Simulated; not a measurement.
# InGaSeS (model structure): convergence and level of theory in optics

Settings are changed, step by step, from a base run on InGaSeS (model structure). The cell was made here by substitution or stacking, whether or not such a phase is known.

Program: an electronic-structure code. Level of theory: DFT, PBE, plane-wave PAW, default files, scalar-relativistic, independent-particle optical response without local fields. Results are calculated unless marked as measured.

## 1. Starting point

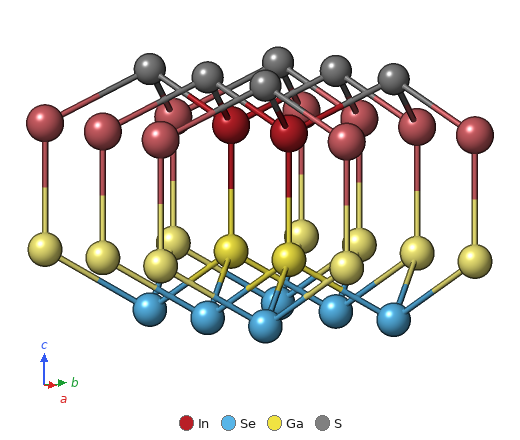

Start, viewed from the side, with the c axis up; indium red, selenium blue, gallium yellow, sulfur grey. 2×1×1 cells are drawn. Some periodic images of atoms are drawn too.

The cell holds 4 atoms: 1 In, 1 Se, 1 Ga and 1 S. Its edges and angles: a = 3.870 Å, b = 3.870 Å, c = 33.588 Å, α = 90.0°, β = 90.0°, γ = 120.0°. The Ga of the upper face replaced by In in a single layer of Ga2SeS. Vacuum lies along c. The height across the vacuum is the one that the program set for its solve, not the one typed.

## 2. Relaxation

Spectra hang on bond lengths, so the cell is first brought to its minimum.

This step: DFT, PBE, plane-wave PAW, default files, scalar-relativistic, relaxation.

input.yaml reads:

```yaml
crystal:
  lattice:
    - [3.87024266, 0.0, 0.0]
    - [-1.93512133, 3.35172847, 0.0]
    - [0.0, 0.0, 20.71316188]
  atoms:
    - { symbol: In, position: [0.66666667, 0.33333333, 0.56640308] }
    - { symbol: Se, position: [0.0, 0.0, 0.38186133] }
    - { symbol: Ga, position: [0.66666667, 0.33333333, 0.44242972] }
    - { symbol: S, position: [0.0, 0.0, 0.61813867] }
  periodic: [true, true, false]
kpoints:
  mp_grid: { grid: [8, 8, 1] }
scf:
  occupations: { method: fermi_dirac, width: 0.05 }
hamiltonian:
  xc: pbe
  pseudopotentials: { kind: paw }
output:
  forces: true
  stress: true
relax:
  f_tol: 0.02
  max_steps: 50
  cell: {}
```

The run is started by

```console
dft run input.yaml --threads 4 --pin off --max-ram 8192MiB --backend cpu --events-out ev --progress --plain --runs-dir out
```

Numbers of over 12 decimals in the logs are rounded to 6 here.

What it wrote:

```text
[...]
cell:  # Å, volume = 435.1217 Å³
    - [3.867651, 0, 0]
    - [-1.933826, 3.349484, 0]
    - [0, 0, 33.588102]
  atoms:
    - { symbol: In, position: [0.666667, 0.333333, 0.348851] }
    - { symbol: Se, position: [4.619372715448512e-17, 3.7007434223103615e-17, 0.235419] }
    - { symbol: Ga, position: [0.666667, 0.333333, 0.269869] }
    - { symbol: S, position: [4.960983444824679e-17, 3.7007434223103615e-17, 0.384672] }
[key lines of the parts left out:]
SCF converged after 8 iterations
Free energy (F): -15754.217646 eV
Fermi energy:    -5.211125 eV
P = ½ c Tr σ = -0.0485 N/m
```

Wall time 13 s (4 threads of Intel Xeon Platinum 8488C (Sapphire Rapids), shared host); peak memory 0.83 GiB; 49 s of CPU time.

With the open boundary the program solves in a cell lengthened to 33.6 Å along the normal; volumes below are of that cell.

Step by step:

| step | energy less that of the first step (eV) | largest force component (eV/Å) | volume (Å³) |
| --- | --- | --- | --- |
| 1 | 0.0000 | 1.2284 | 435.70 |
| 2 | -0.0882 | 0.6547 | 437.50 |
| 3 | -0.1161 | 0.0355 | 435.63 |
| 4 | -0.1163 | 0.0066 | 435.12 |
| 5* | -0.1163 | 0.0065 | 435.12 |

Relaxation steps marked * repeat the geometry before them on a plane-wave basis chosen anew for their cell, so energy and pressure can jump there.

The run keeps the 6 symmetry operations that it works with, so distortions that break them were not tested.

```
cell as run  before  after  change
      a (Å)   3.870  3.868  -0.1 %
      b (Å)   3.870  3.868  -0.1 %
```

The atoms that moved most (Å, along periodic axes as changes of fractional coordinates times the final cell, across vacuum about the mean position):

```
atom     dx     dy      dz  length
  S4  0.000  0.000   0.117   0.117
 Ga3  0.000  0.000  -0.100   0.100
 In1  0.000  0.000  -0.015   0.015
```

The relaxed structure:

```xyz
4
Lattice="3.8677 0.0000 0.0000 -1.9338 3.3495 0.0000 0.0000 0.0000 33.5881" Properties=species:S:1:pos:R:3
In    1.9338    1.1165   11.7172
Se    0.0000    0.0000    7.9073
Ga    1.9338    1.1165    9.0644
S     0.0000    0.0000   12.9204
```

The relaxation ends with a largest force component of 0.0065 eV/Å.

## 3. Spectrum

With the density converged, the vertical transitions are summed over the zone.

This step: DFT, PBE, plane-wave PAW, default files, scalar-relativistic, independent-particle optical response without local fields.

input.yaml reads:

```yaml
crystal:
  lattice:
    - [3.867651437, 0.0, 0.0]
    - [-1.9338257185, 3.3494843974, 0.0]
    - [0.0, 0.0, 33.588101584]
  atoms:
    - { symbol: In, position: [0.6666666667, 0.3333333333, 0.3488505019] }
    - { symbol: Se, position: [0.0, 0.0, 0.2354187809] }
    - { symbol: Ga, position: [0.6666666667, 0.3333333333, 0.269868678] }
    - { symbol: S, position: [0.0, 0.0, 0.3846721241] }
  periodic: [true, true, false]
kpoints:
  mp_grid: { grid: [8, 8, 1] }
scf:
  occupations: { method: fixed }
hamiltonian:
  xc: pbe
  pseudopotentials: { kind: paw }
output:
  optics:
    e_range: [0, 15]
    de: 0.05
    sigma: 0.05
    nscf_kmesh: { grid: [15, 15, 1] }
    bands: { spectra_wanted_up_to: 15 }
```

What it wrote:

```text
[...]
Crystal: 4 atoms, lattice volume = 435.122 Å³
Basis set: ecut = 420 eV, 8597 PW (Γ)
Bands: 29, of which v1, the nominal top of the filled ones, is band 24 counted from 1 (23 counted from 0)
[...]
k-points: 10 of 64 (time reversal used)
[...]
SCF 1 converged in 13 iterations: F = -15754.217784 eV  dr2 = 4.46e-12
[...]
SCF converged after 13 iterations
Free energy (F): -15754.217784 eV
[...]
Fermi energy:    -6.093723 eV
[...]
(head of the table of spectra)
# eps_inf(xx yy zz) = 2.740183 2.740183 2.660917
# eps_inf_bands = all
# eps_inf_summed_bands(xx yy zz) = 2.718651 2.718651 2.639272
# eps_inf_completed(xx yy zz) = 2.740183 2.740183 2.660917
# k_sum = mesh_cells
# eps2_relative_error = 0.0005
# eps_inf_relative_error = 0.0041
# f_sum_n_eff(xx yy zz) = 20.578661 20.578661 20.514038 of n_electrons = 48.000000
# f_sum_n_eff_momentum_only(xx yy zz) = 19.753997 19.753997 19.659552
# n_bands = 96
# n_bands_set_by = photon_energy
# valid_up_to_ev = 21.441823
# evaluated_top_ev = 70.600000
# all_electron_strengths = true
# band_completion = completed
# lanczos_steps = 6
# wanted_up_to_ev = 15.000000
# change_inside_cells = 0.0001 (estimated)
```

It took 73 s on 4 threads; peak memory 1.7 GiB.

Read-outs, printed or worked out from the files:

| Item | Value |
| --- | --- |
| static polarisability along x | 4.651 Å |
| onset (0.5 % absorbance, or the direct gap if higher) | 2.224 eV |
| strongest absorbance peak | 4.653 eV |
| peak absorbance | 29.53 % |
| least direct gap on the mesh | 1.729 eV |
| bands summed | 96 |
| spectra valid up to | 21.44 eV |
| program's estimate of the k-sum error in Im epsilon | 0.05 % |
| electrons in the f-sum | 20.58 |

The absorbance of the free sheet, E ∥ x or y has structure finer than the step of the table below, so its rows give means over 1 eV, whole bins alone (the curve runs from 0 to 15 eV). Peaks (eV: height): 3.9: 23.9, 4.7: 29.5, 6.4: 20.3, 6.7: 19.7.

Table of absorbance of the free sheet, E ∥ x or y by photon energy; means over each step:

```
photon energy (eV)  absorbance of the free sheet, E ∥ x or y (%)
                 1                                             0
                 2                                         0.643
                 3                                          5.17
                 4                                          18.1
                 5                                          19.5
                 6                                          15.2
                 7                                          15.5
                 8                                          9.48
                 9                                          6.87
                10                                          7.11
                11                                          4.79
                12                                          3.51
                13                                          2.65
                14                                          2.95
```

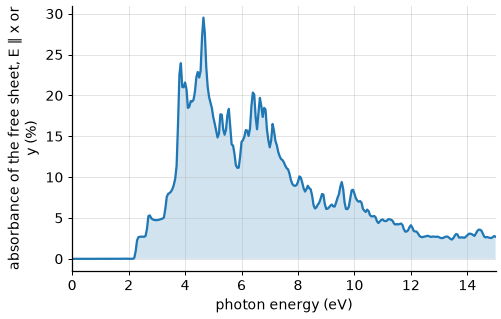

Absorbance of the free sheet, E ∥ x or y, plotted against photon energy.

## 4. Spin-orbit coupling

Does spin-orbit coupling matter here? It needs spinor wave functions, so it costs several times more.

This step: DFT, PBE, plane-wave PAW, default files, with spin-orbit coupling, independent-particle optical response without local fields.

input.yaml, as its differences from that of step 3:

```diff
@@ -17,3 +17,6 @@
   xc: pbe
-  pseudopotentials: { kind: paw }
+  pseudopotentials: { kind: paw_fr }
+magnetization:
+  noncollinear: true
+  spin_orbit: true
 output:
```

What it wrote:

```text
[...]
Crystal: 4 atoms, lattice volume = 435.122 Å³
Basis set: ecut = 420 eV, 8597 PW (Γ)
Bands: 58, of which v1, the nominal top of the filled ones, is band 48 counted from 1 (47 counted from 0)
[...]
k-points: 10 of 64 (time reversal used)
[...]
SCF 1 converged in 16 iterations: F = -15756.388661 eV  dr2 = 7.04e-12
[...]
SCF converged after 16 iterations
Magnetization: |M| = 0.0000 μB,  M = (+0.0000, +0.0000, +0.0000) μB
[...]
Free energy (F): -15756.388661 eV
[...]
Fermi energy:    -6.066405 eV
[...]
(head of the table of spectra)
# eps_inf(xx yy zz) = 2.745352 2.745352 2.658950
# eps_inf_bands = all
# eps_inf_summed_bands(xx yy zz) = 2.723799 2.723799 2.637295
# eps_inf_completed(xx yy zz) = 2.745352 2.745352 2.658950
# k_sum = mesh_cells
# eps2_relative_error = 0.0015
# eps_inf_relative_error = 0.0041
# f_sum_n_eff(xx yy zz) = 20.577191 20.577191 20.513011 of n_electrons = 48.000000
# f_sum_n_eff_momentum_only(xx yy zz) = 19.753271 19.753271 19.658314
# n_bands = 192
# n_bands_set_by = photon_energy
# valid_up_to_ev = 21.440377
# evaluated_top_ev = 71.100000
# all_electron_strengths = true
# band_completion = completed
# lanczos_steps = 6
# wanted_up_to_ev = 15.000000
# change_inside_cells = 0.0001 (estimated)
```

The job ended after 9 min (4 threads; peak memory 4.7 GiB; 31 min of CPU time).

Read-outs, printed or worked out from the files:

| Property | Result |
| --- | --- |
| static polarisability along x | 4.665 Å |
| onset (0.5 % absorbance, or the direct gap if higher) | 2.118 eV |
| strongest absorbance peak | 4.634 eV |
| peak absorbance | 28.69 % |
| least direct gap on the mesh | 1.711 eV |
| bands summed | 192 |
| program's estimate of the k-sum error in Im epsilon | 0.15 % |

The absorbance of the free sheet has structure finer than the step of the table below, so its rows give means over 0.5 eV, whole bins alone (the curve runs from 0 to 15 eV). Peaks (eV: height): base run 3.85: 23.9, 4.65: 29.5, 6.40: 20.3, 6.65: 19.7; spin-orbit coupling 3.85: 23.7, 4.65: 28.5, 6.45: 19.9.

The runs together. Table of absorbance of the free sheet by photon energy; means over each step:

```csv
photon energy (eV),base run (%),spin-orbit coupling (%)
1.0,0,0
1.5,5.5e-4,0.00984
2.0,0.0663,0.367
2.5,3.06,2.86
3.0,4.86,4.93
3.5,8.75,8.90
4.0,20.5,20.2
4.5,23.6,23.6
5.0,17.9,18.1
5.5,16.0,15.7
6.0,13.5,13.7
6.5,18.1,18.1
7.0,15.8,15.5
7.5,11.7,11.7
8.0,9.25,9.35
8.5,7.56,7.63
9.0,6.82,6.84
9.5,7.47,7.45
10.0,7.37,7.36
10.5,5.66,5.68
11.0,4.69,4.71
11.5,4.34,4.35
12.0,3.55,3.53
12.5,2.75,2.78
13.0,2.65,2.67
13.5,2.67,2.68
14.0,2.82,2.84
14.5,3.08,3.09
```

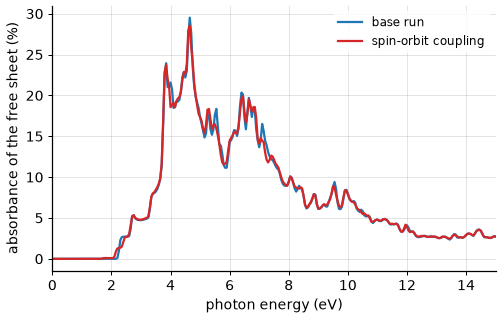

Absorbance of the free sheet, plotted against photon energy.

The static polarisability goes from 4.65 to 4.67 Å, the least direct gap goes from 1.73 to 1.71 eV, the onset goes from 2.22 to 2.12 eV and the strongest peak goes from 4.65 to 4.63 eV, at 7.3 times the base run's time.

## 5. Hybrid HSE06

A hybrid functional mixes in exact exchange, which opens the gap towards quasiparticle values at a higher cost.

This step: DFT, HSE06, plane-wave PAW, default files, scalar-relativistic, independent-particle optical response without local fields.

input.yaml, as its differences from that of step 4:

```diff
@@ -12,11 +12,9 @@
 kpoints:
-  mp_grid: { grid: [8, 8, 1] }
+  mp_grid: { grid: [5, 5, 1] }
 scf:
   occupations: { method: fixed }
+  n_extra_bands: 18
 hamiltonian:
-  xc: pbe
-  pseudopotentials: { kind: paw_fr }
-magnetization:
-  noncollinear: true
-  spin_orbit: true
+  xc: hse06
+  pseudopotentials: { kind: paw }
 output:
@@ -25,4 +23,4 @@
     de: 0.05
-    sigma: 0.05
-    nscf_kmesh: { grid: [15, 15, 1] }
-    bands: { spectra_wanted_up_to: 15 }
+    sigma: 0.15
+    nscf_kmesh: { grid: [9, 9, 1] }
+    bands: scf
```

What it wrote:

```text
scf.n_extra_bands = 18 over 24 filled bands (N_el = 48.0): the run solves 42 bands
Engine: dft, x86_64-unknown-linux-gnu
Pseudopotentials: kind: paw
Pseudopotential: In, paw, valence charge 13, recommended cutoff 420 eV (normal), In.paw
Pseudopotential: Se, paw, valence charge 16, recommended cutoff 420 eV (normal), Se.paw
Pseudopotential: Ga, paw, valence charge 13, recommended cutoff 420 eV (normal), Ga.paw
Pseudopotential: S, paw, valence charge 6, recommended cutoff 420 eV (normal), S.paw
Functional definition: HSE06
  parameter a = 0.25
  parameter omega = 0.11/bohr
  exchange = pbe_x - a*pbe_x_sr(omega) + a*exact_x_sr(omega)
  correlation = pbe_c
davidson cushion auto → on  (no smearing: the cushion is to keep the highest requested band from converging to the state above it; pin scf.eigensolver.cushion to override)
Crystal: 4 atoms, lattice volume = 435.122 Å³
Basis set: ecut = 420 eV, 8597 PW (Γ)
Bands: 42, of which v1, the nominal top of the filled ones, is band 24 counted from 1 (23 counted from 0)
Symmetry: 6 space group operations
Space group: P3m1 (ITA 156), of the structure as read, at distance tolerance 7.6e-5 Å
k-points: 5 of 25 (time reversal used)
Non-local potential: In, projectors of the file, l = 0: 2, l = 1: 2, l = 2: 2, l = 3: 2
Non-local potential: Se, projectors of the file, l = 0: 2, l = 1: 2, l = 2: 3, l = 3: 1
Non-local potential: Ga, projectors of the file, l = 0: 2, l = 1: 2, l = 2: 3, l = 3: 1
Non-local potential: S, projectors of the file, l = 0: 2, l = 1: 2, l = 2: 2
PAW form: soft (Blöchl's): semilocal exchange-correlation on the pseudo side does not see the compensation charge
PAW frozen core: In, regenerated for the run's functional, and the local potential with it (the file was generated under x = pbe(κ = 0.804, μ = 0.219515), c = pbe(β = 0.066725))
PAW frozen core: Se, regenerated for the run's functional, and the local potential with it (the file was generated under x = pbe(κ = 0.804, μ = 0.219515), c = pbe(β = 0.066725))
PAW frozen core: Ga, regenerated for the run's functional, and the local potential with it (the file was generated under x = pbe(κ = 0.804, μ = 0.219515), c = pbe(β = 0.066725))
PAW frozen core: S, regenerated for the run's functional, and the local potential with it (the file was generated under x = pbe(κ = 0.804, μ = 0.219515), c = pbe(β = 0.066725))
PAW one-centre angular grid: In, 590 points (default); XC on 64 Gauss nodes
PAW one-centre angular grid: Se, 590 points (default); XC on 64 Gauss nodes
PAW one-centre angular grid: Ga, 590 points (default); XC on 64 Gauss nodes
PAW one-centre angular grid: S, 110 points (default); XC on 64 Gauss nodes
Initial density: superposition of atomic densities (neutral atoms: chi_scale 0, normalization atom), corrected by the library's trained network
[...]
SCF iter   4: F=—  HF=-15760.759506 eV  |F-HF|=—  |Δ(HF+E_count)|=  4.71e-10  Δρ=1.18e-7  dr2=1.16e-10  ethr=1.70e-12 (applied; sched 1.00e-12)  ⟨swp⟩=6.0  Hψ=621  notcnv=0
SCF iter   5: F=-15760.759506 eV  HF=-15760.759506 eV  |F-HF|=7.28e-11  |Δ(HF+E_count)|=  8.37e-11  Δρ=1.88e-8  dr2=5.95e-12  ethr=1.23e-12 (applied; sched 1.00e-12)  ⟨swp⟩=2.8  Hψ=476  notcnv=0
SCF 4 converged in 5 iterations: F = -15760.759506 eV  dr2 = 5.95e-12
hybrid outer 3: dexx = +4.188e-10 eV, tail = 2.25e-11 eV, Δε = 8.37e-5 eV (about 3.76e-6 eV left of the loop's levels)
NSCF: frozen V_eff on 12 k-points
Exchange-term sweep: 0 of 12 (spin, k) points
Exchange-term sweep: 1 of 12 (spin, k) points
WARN: the run was ended behind the SCF: a stop after 1 completed exchange-term sweep (spin, k) points. The result of record stands; what else was asked for is given out only as far as it was finished by then, or is formed of that. The run will not end as completed
hybrid SCF converged: 3 outer / 18 inner (+5 warm-up), last move |dexx| = 4.19e-10 eV, tail = 2.25e-11 eV
Stability not checked: this state was not tested for a lower state beside it, because the functional holds exact exchange (a hybrid, or Hartree-Fock), whose exchange loop this test does not read (fock_operator; see scf.lower_state_search)
Free energy (F): -15760.759506 eV
Frozen-core exchange: fock
Harris-Foulkes:  -15760.759506 eV  (|F-HF|=7.28e-11)
Internal energy: -15760.759506 eV  (E = F + TS)
E sigma→0 (E₀):  -15760.759506 eV
Fermi energy:    -6.679232 eV
--- Per-component energies (eV) ---
  E_band       = -1240.471381
  E_kinetic    = 579.590967
  E_local      = -105513.937889  (includes V_loc(G=0)·N_el)
  E_nonlocal   = 226.263744
  E_hartree    = 52215.166883
  E_xc         = -386.354804
  E_vxc        = -272.400885  (∫ρ·V_xc dr)
  E_exx        = -159.742012  (= α·E_x^exact, valence–valence)
  E_paw        = -8601.651350  (= ΣΔE_a)
  E_vpaw       = -370.836583  (= ΣTr[D̂ρ^β])
  E_aug_tail   = -0.000676  (compensation charges beyond the density's cutoff)
  E_ewald      = 45880.446483
  E_core_change = -0.540854  (= ΣΔE_core)
  E_smearing   = -0.000000  (= −TS)
  E_closure    = 0.000000  (closes the sum)
  Σ components = -15760.759506   (vs F -15760.759506, Δ=-5.46e-12)
--- Band table (eV; the first three rows and the last of 5) ---
  k-point 0: bands = [... 20 lower, -7.5405, -7.3416, -7.3416, -6.7250, -4.1544, -2.7864, -0.7782, -0.7782, ... 10 higher]
  k-point 1: bands = [... 20 lower, -8.7143, -7.9718, -7.8167, -6.6792, -3.1043, -2.3646, -0.9348, -0.4404, ... 10 higher]
  k-point 2: bands = [... 20 lower, -8.6286, -8.5929, -8.3984, -7.4248, -3.6789, -3.1317, -1.3245, -0.9177, ... 10 higher]
  k-point 4: bands = [... 20 lower, -9.6188, -9.0098, -8.3316, -7.7808, -3.1692, -2.6255, -1.3131, -0.4466, ... 10 higher]
  the weakly bound empty levels are not read free of the cell's end (exact_exchange)
  guard bands above this table: 4 of the run's 42 bands. The solve was not asked for them (output.publish_guard_bands: true or output.eigenvalues: true publishes all)
Error: SIGTERM received: cancelled by the caller after 1 completed exchange-term sweep (spin, k) points, in an analysis behind the self-consistent cycle: that cycle's result was reported, and what else the deck asks for behind it is given out only as far as it was finished by then, or is formed of that: a new run makes the rest, from the state that this one saved, where it saved one
```

Wall time 18 min (4 threads); peak memory 5.3 GiB.

Reading the cycles: dr2 is the Hartree energy of the density residual (eV), the measure of convergence; HF is the Harris–Foulkes estimate of the energy, which meets the free energy F at convergence.

The run was cut off at the time limit after its SCF cycle had converged; no result of it is taken.

The program's message: “Error: SIGTERM received: cancelled by the caller after 1 completed exchange-term sweep (spin, k) points, in an analysis behind the self-consistent cycle: that cycle's result was reported, and what els …”

## 6. Another setting tried

In this try the input is made faulty on purpose, to show what that does.

This step: DFT, PBE, plane-wave PAW, default files, scalar-relativistic, independent-particle optical response without local fields.

input.yaml, as its differences from that of step 5:

```diff
@@ -12,8 +12,8 @@
 kpoints:
-  mp_grid: { grid: [5, 5, 1] }
+  mp_grid: { grid: [8, 8, 1] }
 scf:
   occupations: { method: fixed }
-  n_extra_bands: 18
+  max_iter: 60
 hamiltonian:
-  xc: hse06
+  xc: pbe
   pseudopotentials: { kind: paw }
@@ -21,6 +21,6 @@
   optics:
-    e_range: [0, 15]
+    e_range: [20, 0]
     de: 0.05
-    sigma: 0.15
-    nscf_kmesh: { grid: [9, 9, 1] }
-    bands: scf
+    sigma: 0.05
+    nscf_kmesh: { grid: [15, 15, 1] }
+    bands: { spectra_wanted_up_to: 15 }
```

What it wrote:

```text
Error: invalid value for `output.optics.e_range`: [20, 0] eV must be finite with min < max
```

Wall time 0.06 s (4 threads); peak memory 0.11 GiB.

The run ended with an error.

The program's message: “Error: invalid value for `output.optics.e_range`: [20, 0] eV must be finite with min < max”

The change that led to it: output.optics.e_range = [20, 0].

The base run's input doesn't have this fault.

(Continued in part 2 of 2.)

[Logs are printed without paths, hosts, clocks, repeated set-up lines and the standing remarks that a program may print on its own settings, such as how far it seeks lower states.]

[Hosts, paths, dates, database ids (printed as entryN), source tags and the programs' standing remarks are cut or masked in the printed files.]
